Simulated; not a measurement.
# P3H (triplet): wB97M-V, B2PLYP, RPA-PBE over vertical spin and charge gaps and displaced geometries, cc-pVDZ

Aim: run P3H (triplet) with these functionals over vertical spin and charge gaps and displaced geometries, and hold them against the top wave-function level at the same points.

Program: an electronic-structure code, Gaussian basis. Level of theory: cc-pVDZ, all electrons in the functionals, frozen cores in the correlation of double hybrids and RPA. These are calculated values, not measurements.

To be run: wB97M-V, B2PLYP, RPA-PBE, at charge 0, triplet; charge 0, singlet; charge 0, quintet; charge 1, doublet; charge 1, quartet; displaced geometry v1; displaced geometry v2.

24 further runs of the same task are left out: 2 for a known fault of the program, 8 that didn't finish, 14 set aside as unsound or not needed. Runs told in other sessions of the task aren't counted.

## (1) What is computed

The geometry is a PBE0/def2-TZVP stationary point (not a proven minimum).

4 atoms, charge 0, spin multiplicity 3.

Atoms are counted from 1 here; the program's logs count them from 0.

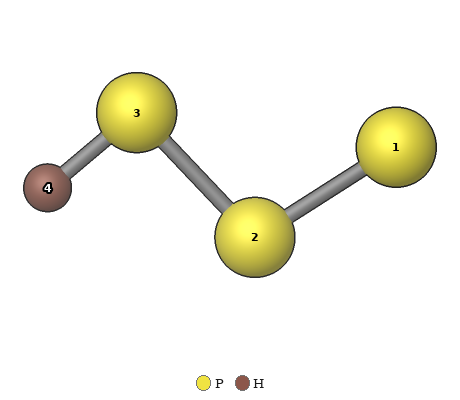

The structure; phosphorus yellow, hydrogen brown; atoms are numbered from 1 in the order of the file.

No dispersion term is added; wB97M-V holds VV10 nonlocal correlation.

The geometry shown and the zero of energy belong to the point charge 0, triplet. The yardstick, RCCSDT(Q), and other wave-function levels (R restricted, U unrestricted, valence and pair active spaces) come from earlier runs.

## (2) wB97M-V, charge 0, triplet

Input file in.yaml:

```yaml
crystal:
  periodic: [false, false, false]
  atoms:
    - {symbol: P, position_ang: [0.000000, -0.420687, 1.624731]}
    - {symbol: P, position_ang: [0.000000, 0.877658, 0.034390]}
    - {symbol: P, position_ang: [0.000000, -0.475425, -1.576041]}
    - {symbol: H, position_ang: [0.000000, 0.567083, -2.553023]}
basis:
  gaussian: {orbitals: cc-pVDZ}
magnetization: {spin_polarized: true, initial_magnetization: 2}
hamiltonian: {xc: {name: wB97M-V}}
output: {orbitals: {seedname: orbitals}}
```

The run is started by

```
> dft run in.yaml --threads 1 --pin off --events-out ev --progress --plain --max-ram 2393MiB
```

Output, shortened:

```text
Functional definition: wB97M-V
  name "wB97M-V"
  cite "Mardirossian & Head-Gordon, J. Chem. Phys. 144, 214110 (2016) doi:10.1063/1.4952647"
  cite "Becke, J. Chem. Phys. 107, 8554 (1997) doi:10.1063/1.475007"
  cite "Vydrov & Van Voorhis, J. Chem. Phys. 133, 244103 (2010) doi:10.1063/1.3521275"
  # Of w^i u^j: cxij and so on, Table III.
[...]
  gx(w, u) = 1 - cx + cx01*u + cx10*w
  gss(w, u) = css00 + css04*u^4 + css10*w + css20*w^2 + css43*w^4*u^3
  gos(w, u) = cos00 + cos10*w + (cos20 + cos21*u)*w^2 + (cos60 + cos61*u)*w^6
[...]
      + integral(e_c_pw_mod_opposite_spin*gos(b97_w_opposite, b97_u_opposite)) + vv10(b, c)
623 factors; integrals over basis functions are off by at most 1.3e-3 eV
175 factors; integrals over basis functions are off by at most 8.0e-6 eV
[...]
mean field -27879.06511603 eV, -1024.5367459049 hartree, gradient 7.5e-5 eV, S^2 2.084633; 0 other end points of the search recorded, 0 dependent functions left out
reference -27879.06514818 eV, -1024.5367470865 hartree; 24, 22 occupied and 35, 37 virtual orbitals, 623 factors
Total energy: -27879.06514818 eV, -1024.5367470865 hartree
```

It took 18 s on 1 thread of Arm Neoverse V1, shared host; peak memory 0.25 GiB.

From the report: ⟨S²⟩ of the determinant 2.085 (pure triplet: 2.00).

## (3) wB97M-V, charge 0, singlet

in.yaml, as its differences from that of step 2:

```diff
@@ -9,4 +9,4 @@
   gaussian: {orbitals: cc-pVDZ}
-magnetization: {spin_polarized: true, initial_magnetization: 2}
+magnetization: {spin_polarized: true, initial_magnetization: 0}
 hamiltonian: {xc: {name: wB97M-V}}
-output: {orbitals: {seedname: orbitals}}
+output: {forces: true, orbitals: {seedname: orbitals}}
```

The command is unchanged.

Output, shortened:

```text
Functional definition: wB97M-V
  name "wB97M-V"
  cite "Mardirossian & Head-Gordon, J. Chem. Phys. 144, 214110 (2016) doi:10.1063/1.4952647"
  cite "Becke, J. Chem. Phys. 107, 8554 (1997) doi:10.1063/1.475007"
  cite "Vydrov & Van Voorhis, J. Chem. Phys. 133, 244103 (2010) doi:10.1063/1.3521275"
  # Of w^i u^j: cxij and so on, Table III.
[...]
  gx(w, u) = 1 - cx + cx01*u + cx10*w
  gss(w, u) = css00 + css04*u^4 + css10*w + css20*w^2 + css43*w^4*u^3
  gos(w, u) = cos00 + cos10*w + (cos20 + cos21*u)*w^2 + (cos60 + cos61*u)*w^6
[...]
      + integral(e_c_pw_mod_opposite_spin*gos(b97_w_opposite, b97_u_opposite)) + vv10(b, c)
623 factors; integrals over basis functions are off by at most 1.3e-3 eV
175 factors; integrals over basis functions are off by at most 8.0e-6 eV
[...]
mean field -27878.82219747 eV, -1024.5278188127 hartree, gradient 9.4e-6 eV, S^2 1.052389; 8 other end points of the search recorded, 0 dependent functions left out
[...]
reference -27878.82222974 eV, -1024.5278199984 hartree; 23, 23 occupied and 36, 36 virtual orbitals, 623 factors
Total energy: -27878.82222974 eV, -1024.5278199984 hartree
Atom 0 at     0.000000    -0.420687     1.624731 Å, force    -0.000000     0.112441    -0.112037 eV/Å
Atom 1 at     0.000000     0.877658     0.034390 Å, force     0.000000     0.248774     0.576362 eV/Å
Atom 2 at     0.000000    -0.475425    -1.576041 Å, force     0.000000    -0.489886    -0.331080 eV/Å
Atom 3 at     0.000000     0.567083    -2.553023 Å, force     0.000000     0.128670    -0.133245 eV/Å
Dipole moment:    -0.000000     0.036669    -0.119981 e Å
```

It took 76 s on 1 thread of Arm Neoverse V1, shared host; peak memory 0.27 GiB.

From the report: ⟨S²⟩ of the determinant 1.052 (pure singlet: 0.00). The determinant of wB97M-V (⟨S²⟩ 1.05) is far from a pure spin state, so its energy mixes those of several spin states; that is harmless only where they are near-degenerate.

From charge 0, triplet: +23.4 kJ/mol.

## (4) wB97M-V, charge 0, quintet

in.yaml, as its differences from that of step 3:

```diff
@@ -9,4 +9,4 @@
   gaussian: {orbitals: cc-pVDZ}
-magnetization: {spin_polarized: true, initial_magnetization: 0}
+magnetization: {spin_polarized: true, initial_magnetization: 4}
 hamiltonian: {xc: {name: wB97M-V}}
-output: {forces: true, orbitals: {seedname: orbitals}}
+output: {orbitals: {seedname: orbitals}}
```

Launched as before.

Output, shortened:

```text
Functional definition: wB97M-V
  name "wB97M-V"
  cite "Mardirossian & Head-Gordon, J. Chem. Phys. 144, 214110 (2016) doi:10.1063/1.4952647"
  cite "Becke, J. Chem. Phys. 107, 8554 (1997) doi:10.1063/1.475007"
  cite "Vydrov & Van Voorhis, J. Chem. Phys. 133, 244103 (2010) doi:10.1063/1.3521275"
  # Of w^i u^j: cxij and so on, Table III.
[...]
  gx(w, u) = 1 - cx + cx01*u + cx10*w
  gss(w, u) = css00 + css04*u^4 + css10*w + css20*w^2 + css43*w^4*u^3
  gos(w, u) = cos00 + cos10*w + (cos20 + cos21*u)*w^2 + (cos60 + cos61*u)*w^6
[...]
      + integral(e_c_pw_mod_opposite_spin*gos(b97_w_opposite, b97_u_opposite)) + vv10(b, c)
623 factors; integrals over basis functions are off by at most 1.3e-3 eV
175 factors; integrals over basis functions are off by at most 8.0e-6 eV
[...]
mean field -27876.27928972 eV, -1024.4343686765 hartree, gradient 5.9e-6 eV, S^2 6.009668; 3 other end points of the search recorded, 0 dependent functions left out
reference -27876.27932158 eV, -1024.4343698472 hartree; 25, 21 occupied and 34, 38 virtual orbitals, 623 factors
Total energy: -27876.27932158 eV, -1024.4343698472 hartree
```

Wall time 31 s (1 thread of Arm Neoverse V1, shared host); peak memory 0.27 GiB.

From the report: ⟨S²⟩ of the determinant 6.010 (pure quintet: 6.00).

From charge 0, triplet: +268.8 kJ/mol.

## (5) wB97M-V, charge 1, doublet

in.yaml, as its differences from that of step 4:

```diff
@@ -9,3 +9,4 @@
   gaussian: {orbitals: cc-pVDZ}
-magnetization: {spin_polarized: true, initial_magnetization: 4}
+total_charge: 1
+magnetization: {spin_polarized: true, initial_magnetization: 1}
 hamiltonian: {xc: {name: wB97M-V}}
```

Same command.

Output, shortened:

```text
Functional definition: wB97M-V
  name "wB97M-V"
  cite "Mardirossian & Head-Gordon, J. Chem. Phys. 144, 214110 (2016) doi:10.1063/1.4952647"
  cite "Becke, J. Chem. Phys. 107, 8554 (1997) doi:10.1063/1.475007"
  cite "Vydrov & Van Voorhis, J. Chem. Phys. 133, 244103 (2010) doi:10.1063/1.3521275"
  # Of w^i u^j: cxij and so on, Table III.
[...]
  gx(w, u) = 1 - cx + cx01*u + cx10*w
  gss(w, u) = css00 + css04*u^4 + css10*w + css20*w^2 + css43*w^4*u^3
  gos(w, u) = cos00 + cos10*w + (cos20 + cos21*u)*w^2 + (cos60 + cos61*u)*w^6
[...]
      + integral(e_c_pw_mod_opposite_spin*gos(b97_w_opposite, b97_u_opposite)) + vv10(b, c)
622 factors; integrals over basis functions are off by at most 1.3e-3 eV
175 factors; integrals over basis functions are off by at most 8.0e-6 eV
[...]
mean field -27870.56840200 eV, -1024.2244974239 hartree, gradient 9.1e-6 eV, S^2 0.845595; 3 other end points of the search recorded, 0 dependent functions left out
reference -27870.56843500 eV, -1024.2244986364 hartree; 23, 22 occupied and 36, 37 virtual orbitals, 622 factors
Total energy: -27870.56843500 eV, -1024.2244986364 hartree
```

It took 33 s on 1 thread of Arm Neoverse V1, shared host; peak memory 0.26 GiB.

From the report: ⟨S²⟩ of the determinant 0.846 (pure doublet: 0.75).

From charge 0, triplet: +819.8 kJ/mol.

## (6) wB97M-V, charge 1, quartet

in.yaml, as its differences from that of step 5:

```diff
@@ -10,3 +10,3 @@
 total_charge: 1
-magnetization: {spin_polarized: true, initial_magnetization: 1}
+magnetization: {spin_polarized: true, initial_magnetization: 3}
 hamiltonian: {xc: {name: wB97M-V}}
```

The command is unchanged.

Output, shortened:

```text
Functional definition: wB97M-V
  name "wB97M-V"
  cite "Mardirossian & Head-Gordon, J. Chem. Phys. 144, 214110 (2016) doi:10.1063/1.4952647"
  cite "Becke, J. Chem. Phys. 107, 8554 (1997) doi:10.1063/1.475007"
  cite "Vydrov & Van Voorhis, J. Chem. Phys. 133, 244103 (2010) doi:10.1063/1.3521275"
  # Of w^i u^j: cxij and so on, Table III.
[...]
  gx(w, u) = 1 - cx + cx01*u + cx10*w
  gss(w, u) = css00 + css04*u^4 + css10*w + css20*w^2 + css43*w^4*u^3
  gos(w, u) = cos00 + cos10*w + (cos20 + cos21*u)*w^2 + (cos60 + cos61*u)*w^6
[...]
      + integral(e_c_pw_mod_opposite_spin*gos(b97_w_opposite, b97_u_opposite)) + vv10(b, c)
622 factors; integrals over basis functions are off by at most 1.3e-3 eV
175 factors; integrals over basis functions are off by at most 8.0e-6 eV
[...]
mean field -27869.63095156 eV, -1024.1900467554 hartree, gradient 1.3e-5 eV, S^2 3.834341; 3 other end points of the search recorded, 0 dependent functions left out
reference -27869.63098420 eV, -1024.1900479551 hartree; 24, 21 occupied and 35, 38 virtual orbitals, 622 factors
Total energy: -27869.63098420 eV, -1024.1900479551 hartree
```

Run time: 27 s. Hardware: 1 thread of Arm Neoverse V1, shared host; peak memory 0.26 GiB.

From the report: ⟨S²⟩ of the determinant 3.834 (pure quartet: 3.75).

From charge 0, triplet: +910.3 kJ/mol.

## (7) wB97M-V, displaced geometry v1

Input file in.yaml:

```yaml
crystal:
  periodic: [false, false, false]
  atoms:
    - {symbol: P, position_ang: [-0.014670, -0.429388, 1.646396]}
    - {symbol: P, position_ang: [-0.015503, 0.852815, 0.044902]}
    - {symbol: P, position_ang: [0.032461, -0.440958, -1.608143]}
    - {symbol: H, position_ang: [-0.070316, 0.538735, -2.555322]}
basis:
  gaussian: {orbitals: cc-pVDZ}
magnetization: {spin_polarized: true, initial_magnetization: 2}
hamiltonian: {xc: {name: wB97M-V}}
output: {forces: true, orbitals: {seedname: orbitals}}
```

Same command.

Output, shortened:

```text
Functional definition: wB97M-V
  name "wB97M-V"
  cite "Mardirossian & Head-Gordon, J. Chem. Phys. 144, 214110 (2016) doi:10.1063/1.4952647"
  cite "Becke, J. Chem. Phys. 107, 8554 (1997) doi:10.1063/1.475007"
  cite "Vydrov & Van Voorhis, J. Chem. Phys. 133, 244103 (2010) doi:10.1063/1.3521275"
  # Of w^i u^j: cxij and so on, Table III.
[...]
  gx(w, u) = 1 - cx + cx01*u + cx10*w
  gss(w, u) = css00 + css04*u^4 + css10*w + css20*w^2 + css43*w^4*u^3
  gos(w, u) = cos00 + cos10*w + (cos20 + cos21*u)*w^2 + (cos60 + cos61*u)*w^6
[...]
      + integral(e_c_pw_mod_opposite_spin*gos(b97_w_opposite, b97_u_opposite)) + vv10(b, c)
623 factors; integrals over basis functions are off by at most 1.1e-3 eV
175 factors; integrals over basis functions are off by at most 8.0e-6 eV
[...]
mean field -27878.99610079 eV, -1024.5342096419 hartree, gradient 8.6e-5 eV, S^2 2.085418; 0 other end points of the search recorded, 0 dependent functions left out
[...]
reference -27878.99613291 eV, -1024.5342108221 hartree; 24, 22 occupied and 35, 37 virtual orbitals, 623 factors
Total energy: -27878.99613291 eV, -1024.5342108221 hartree
Atom 0 at    -0.014670    -0.429388     1.646396 Å, force     0.029824    -0.248691     0.176402 eV/Å
Atom 1 at    -0.015503     0.852815     0.044902 Å, force    -0.050522     0.600382    -0.062565 eV/Å
Atom 2 at     0.032461    -0.440958    -1.608143 Å, force     0.111855    -1.687069     0.909791 eV/Å
Atom 3 at    -0.070316     0.538735    -2.555322 Å, force    -0.091157     1.335378    -1.023629 eV/Å
Dipole moment:    -0.004046     0.042564    -0.129292 e Å
```

Wall time 20 s (1 thread of Arm Neoverse V1, shared host); peak memory 0.25 GiB.

From the report: ⟨S²⟩ of the determinant 2.085 (pure triplet: 2.00).

From charge 0, triplet: +6.7 kJ/mol.

## (8) wB97M-V, displaced geometry v2

Input file in.yaml:

```yaml
crystal:
  periodic: [false, false, false]
  atoms:
    - {symbol: P, position_ang: [0.083526, -0.414666, 1.619550]}
    - {symbol: P, position_ang: [-0.081348, 0.892052, 0.040803]}
    - {symbol: P, position_ang: [-0.004728, -0.493454, -1.577808]}
    - {symbol: H, position_ang: [0.078381, 0.493784, -2.536576]}
basis:
  gaussian: {orbitals: cc-pVDZ}
magnetization: {spin_polarized: true, initial_magnetization: 2}
hamiltonian: {xc: {name: wB97M-V}}
output: {forces: true, orbitals: {seedname: orbitals}}
```

Same command.

Output, shortened:

```text
Functional definition: wB97M-V
  name "wB97M-V"
  cite "Mardirossian & Head-Gordon, J. Chem. Phys. 144, 214110 (2016) doi:10.1063/1.4952647"
  cite "Becke, J. Chem. Phys. 107, 8554 (1997) doi:10.1063/1.475007"
  cite "Vydrov & Van Voorhis, J. Chem. Phys. 133, 244103 (2010) doi:10.1063/1.3521275"
  # Of w^i u^j: cxij and so on, Table III.
[...]
  gx(w, u) = 1 - cx + cx01*u + cx10*w
  gss(w, u) = css00 + css04*u^4 + css10*w + css20*w^2 + css43*w^4*u^3
  gos(w, u) = cos00 + cos10*w + (cos20 + cos21*u)*w^2 + (cos60 + cos61*u)*w^6
[...]
      + integral(e_c_pw_mod_opposite_spin*gos(b97_w_opposite, b97_u_opposite)) + vv10(b, c)
623 factors; integrals over basis functions are off by at most 1.1e-3 eV
175 factors; integrals over basis functions are off by at most 8.1e-6 eV
[...]
mean field -27879.02325653 eV, -1024.5352075969 hartree, gradient 8.3e-5 eV, S^2 2.090730; 0 other end points of the search recorded, 0 dependent functions left out
[...]
reference -27879.02328864 eV, -1024.5352087768 hartree; 24, 22 occupied and 35, 37 virtual orbitals, 623 factors
Total energy: -27879.02328864 eV, -1024.5352087768 hartree
Atom 0 at     0.083526    -0.414666     1.619550 Å, force    -0.043181    -0.079577     0.141486 eV/Å
Atom 1 at    -0.081348     0.892052     0.040803 Å, force     0.053938     0.059958    -0.162918 eV/Å
Atom 2 at    -0.004728    -0.493454    -1.577808 Å, force    -0.011280    -0.984559     0.938709 eV/Å
Atom 3 at     0.078381     0.493784    -2.536576 Å, force     0.000523     1.004178    -0.917277 eV/Å
Dipole moment:     0.002313     0.047698    -0.123307 e Å
```

Wall time 20 s (1 thread of Arm Neoverse V1, shared host); peak memory 0.25 GiB.

From the report: ⟨S²⟩ of the determinant 2.091 (pure triplet: 2.00).

From charge 0, triplet: +4.0 kJ/mol.

## (9) B2PLYP, charge 0, triplet

Input file in.yaml:

```yaml
crystal:
  periodic: [false, false, false]
  atoms:
    - {symbol: P, position_ang: [0.000000, -0.420687, 1.624731]}
    - {symbol: P, position_ang: [0.000000, 0.877658, 0.034390]}
    - {symbol: P, position_ang: [0.000000, -0.475425, -1.576041]}
    - {symbol: H, position_ang: [0.000000, 0.567083, -2.553023]}
basis:
  gaussian: {orbitals: cc-pVDZ}
magnetization: {spin_polarized: true, initial_magnetization: 2}
hamiltonian: {xc: {name: B2PLYP}}
correlation: {electrons: outside_noble_gas}
```

The command is unchanged.

Output, shortened:

```text
Functional definition: B2PLYP
  name "B2PLYP"
  cite "Grimme, J. Chem. Phys. 124, 034108 (2006) doi:10.1063/1.2148954"
  cite "Becke, Phys. Rev. A 38, 3098 (1988) doi:10.1103/PhysRevA.38.3098"
  cite "Lee, Yang & Parr, Phys. Rev. B 37, 785 (1988) doi:10.1103/PhysRevB.37.785"
[...]
623 factors; integrals over basis functions are off by at most 1.3e-3 eV
[...]
mean field -27867.18836449 eV, -1024.1002833365 hartree, gradient 4.3e-6 eV, S^2 2.189780; 0 other end points of the search recorded, 0 dependent functions left out
15 core orbitals not correlated: weight in the atoms' cores, before any rotation towards them, 1.000 or more for the frozen orbitals, at most 0.000 for the correlated occupied ones
reference -27867.18851273 eV, -1024.1002887839 hartree; 9, 7 occupied and 35, 37 virtual orbitals, 623 factors
second order -10.38050234 eV of doubles, -0.00000000 eV of singles
Total energy: -27869.99124836 eV, -1024.2032874186 hartree
```

It took 4 s on 1 thread of Arm Neoverse V1, shared host.

From the report: ⟨S²⟩ of the determinant 2.190 (pure triplet: 2.00).

## (10) B2PLYP, charge 0, singlet

in.yaml, as its differences from that of step 9:

```diff
@@ -9,3 +9,3 @@
   gaussian: {orbitals: cc-pVDZ}
-magnetization: {spin_polarized: true, initial_magnetization: 2}
+magnetization: {spin_polarized: true, initial_magnetization: 0}
 hamiltonian: {xc: {name: B2PLYP}}
```

Same command.

Output, shortened:

```text
Functional definition: B2PLYP
  name "B2PLYP"
  cite "Grimme, J. Chem. Phys. 124, 034108 (2006) doi:10.1063/1.2148954"
  cite "Becke, Phys. Rev. A 38, 3098 (1988) doi:10.1103/PhysRevA.38.3098"
  cite "Lee, Yang & Parr, Phys. Rev. B 37, 785 (1988) doi:10.1103/PhysRevB.37.785"
[...]
623 factors; integrals over basis functions are off by at most 1.3e-3 eV
[...]
mean field -27866.94033100 eV, -1024.0911682735 hartree, gradient 3.5e-6 eV, S^2 1.146165; 7 other end points of the search recorded, 0 dependent functions left out
15 core orbitals not correlated: weight in the atoms' cores, before any rotation towards them, 1.000 or more for the frozen orbitals, at most 0.000 for the correlated occupied ones
reference -27866.94047898 eV, -1024.0911737117 hartree; 8, 8 occupied and 36, 36 virtual orbitals, 623 factors
second order -10.51329316 eV of doubles, -0.00000000 eV of singles
Total energy: -27869.77906813 eV, -1024.1954899390 hartree
```

It took 19 s on 1 thread of Arm Neoverse V1, shared host.

From the report: ⟨S²⟩ of the determinant 1.146 (pure singlet: 0.00). The determinant of B2PLYP (⟨S²⟩ 1.15) is far from a pure spin state, so its energy mixes those of several spin states; that is harmless only where they are near-degenerate.

From charge 0, triplet: +20.5 kJ/mol.

## (11) B2PLYP, charge 0, quintet

in.yaml, as its differences from that of step 10:

```diff
@@ -9,3 +9,3 @@
   gaussian: {orbitals: cc-pVDZ}
-magnetization: {spin_polarized: true, initial_magnetization: 0}
+magnetization: {spin_polarized: true, initial_magnetization: 4}
 hamiltonian: {xc: {name: B2PLYP}}
```

The command is unchanged.

Output, shortened:

```text
Functional definition: B2PLYP
  name "B2PLYP"
  cite "Grimme, J. Chem. Phys. 124, 034108 (2006) doi:10.1063/1.2148954"
  cite "Becke, Phys. Rev. A 38, 3098 (1988) doi:10.1103/PhysRevA.38.3098"
  cite "Lee, Yang & Parr, Phys. Rev. B 37, 785 (1988) doi:10.1103/PhysRevB.37.785"
[...]
623 factors; integrals over basis functions are off by at most 1.3e-3 eV
[...]
mean field -27864.67011746 eV, -1024.0077394650 hartree, gradient 2.7e-6 eV, S^2 6.020572; 6 other end points of the search recorded, 0 dependent functions left out
15 core orbitals not correlated: weight in the atoms' cores, before any rotation towards them, 1.000 or more for the frozen orbitals, at most 0.000 for the correlated occupied ones
reference -27864.67026091 eV, -1024.0077447366 hartree; 10, 6 occupied and 34, 38 virtual orbitals, 623 factors
second order -9.98608952 eV of doubles, -0.00000000 eV of singles
Total energy: -27867.36650508 eV, -1024.1068298823 hartree
```

Run time: 16 s. Hardware: 1 thread of Arm Neoverse V1, shared host.

From the report: ⟨S²⟩ of the determinant 6.021 (pure quintet: 6.00).

From charge 0, triplet: +253.2 kJ/mol.

## (12) B2PLYP, charge 1, doublet

in.yaml, as its differences from that of step 11:

```diff
@@ -9,3 +9,4 @@
   gaussian: {orbitals: cc-pVDZ}
-magnetization: {spin_polarized: true, initial_magnetization: 4}
+total_charge: 1
+magnetization: {spin_polarized: true, initial_magnetization: 1}
 hamiltonian: {xc: {name: B2PLYP}}
```

The command is unchanged.

Output, shortened:

```text
Functional definition: B2PLYP
  name "B2PLYP"
  cite "Grimme, J. Chem. Phys. 124, 034108 (2006) doi:10.1063/1.2148954"
  cite "Becke, Phys. Rev. A 38, 3098 (1988) doi:10.1103/PhysRevA.38.3098"
  cite "Lee, Yang & Parr, Phys. Rev. B 37, 785 (1988) doi:10.1103/PhysRevB.37.785"
[...]
622 factors; integrals over basis functions are off by at most 1.3e-3 eV
[...]
mean field -27858.71459890 eV, -1023.7888781944 hartree, gradient 2.0e-6 eV, S^2 1.304328; 7 other end points of the search recorded, 0 dependent functions left out
15 core orbitals not correlated: weight in the atoms' cores, before any rotation towards them, 1.000 or more for the frozen orbitals, at most 0.000 for the correlated occupied ones
reference -27858.71473543 eV, -1023.7888832121 hartree; 8, 7 occupied and 36, 37 virtual orbitals, 622 factors
second order -10.45988619 eV of doubles, -0.00000000 eV of singles
Total energy: -27861.53890470 eV, -1023.8926695185 hartree
```

It took 16 s on 1 thread of Arm Neoverse V1, shared host.

From the report: ⟨S²⟩ of the determinant 1.304 (pure doublet: 0.75). The determinant of B2PLYP (⟨S²⟩ 1.30) is far from a pure spin state, so its energy mixes those of several spin states; that is harmless only where they are near-degenerate.

From charge 0, triplet: +815.5 kJ/mol.

(Part 1 of 2 ends here.)
